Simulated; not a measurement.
```
CELL_PARAMETERS angstrom
8.52913 0.00000 0.00000
0.00000 8.52913 0.00000
0.00000 0.00000 8.52913
ATOMIC_POSITIONS crystal
Ba 0.75000 0.25000 0.25000
Ba 0.25000 0.75000 0.25000
Ba 0.25000 0.25000 0.75000
Ba 0.75000 0.75000 0.75000
Ba 0.50000 0.00000 0.00000
Ba 0.00000 0.50000 0.00000
Ba 0.00000 0.00000 0.50000
Ba 0.50000 0.50000 0.50000
Zn 0.12500 0.12500 0.12500
Zn 0.62500 0.62500 0.12500
Zn 0.62500 0.12500 0.62500
Zn 0.12500 0.62500 0.62500
Zn 0.12500 0.37500 0.37500
Zn 0.62500 0.87500 0.37500
Zn 0.62500 0.37500 0.87500
Zn 0.12500 0.87500 0.87500
Zn 0.37500 0.12500 0.37500
Zn 0.87500 0.62500 0.37500
Zn 0.87500 0.12500 0.87500
Zn 0.37500 0.62500 0.87500
Zn 0.37500 0.37500 0.12500
Zn 0.87500 0.87500 0.12500
Zn 0.87500 0.37500 0.62500
Zn 0.37500 0.87500 0.62500
```

Space group Fd-3m; a structure generated by program, which may or may not match a known phase.

Method: DFT PBE, scalar-relativistic, plane waves, PAW.

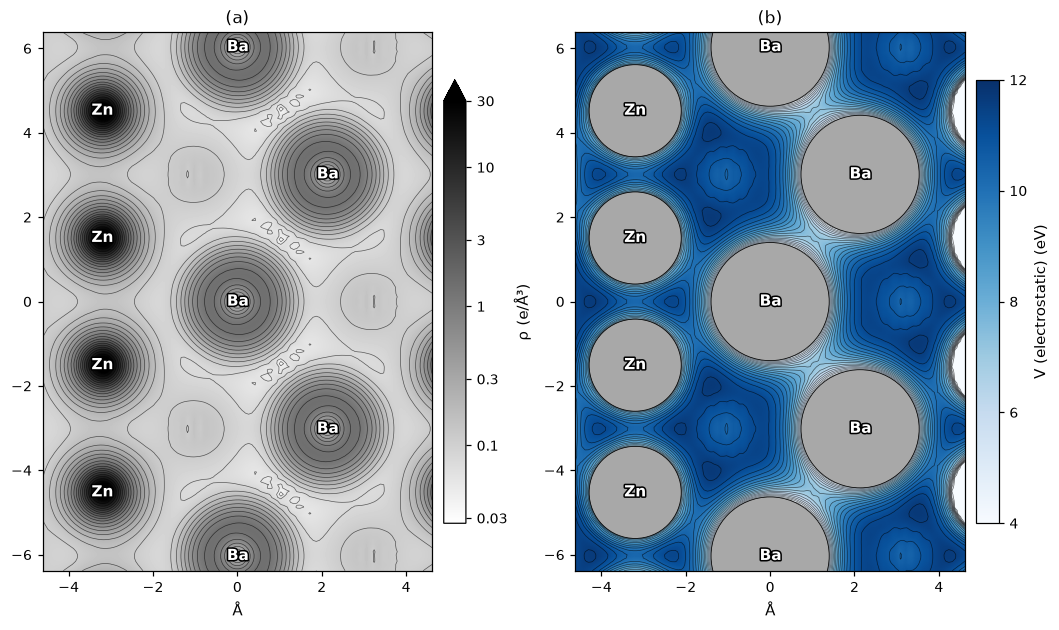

BaZn₂. (a) valence electron density; (b) electrostatic potential (local pseudopotential plus Hartree) felt by an electron on the (110) plane of the conventional cell. Grey discs cover the atomic cores in the potential map.

The density is the valence pseudo-density of a PAW calculation; it isn't the true density close to the nuclei.

### Interpret the plot.

The plane passes through Ba and Zn nuclei. Ba–Zn (3.54 Å): ρ is about 0.09 e/Å³ halfway. Ba–Ba (3.69 Å): ρ is about 0.03 e/Å³ halfway. Between the atoms the lowest density in this plane is 0.03 e/Å³. Outside the cores the potential energy rises away from the atoms and is highest about 1.9 Å from the nearest atoms; its zero is arbitrary.

Timing: the PBE single point behind this (6 atoms in its input) took 2.1 min (wall time) on one thread of Arm Neoverse N1, with a peak memory of 0.64 GiB. The command was `dft run input.yaml --threads 1 --pin off --max-ram 2560MiB --backend cpu --events-out ev --progress --plain --runs-dir out`. The host was shared with other jobs. The program was a development build.
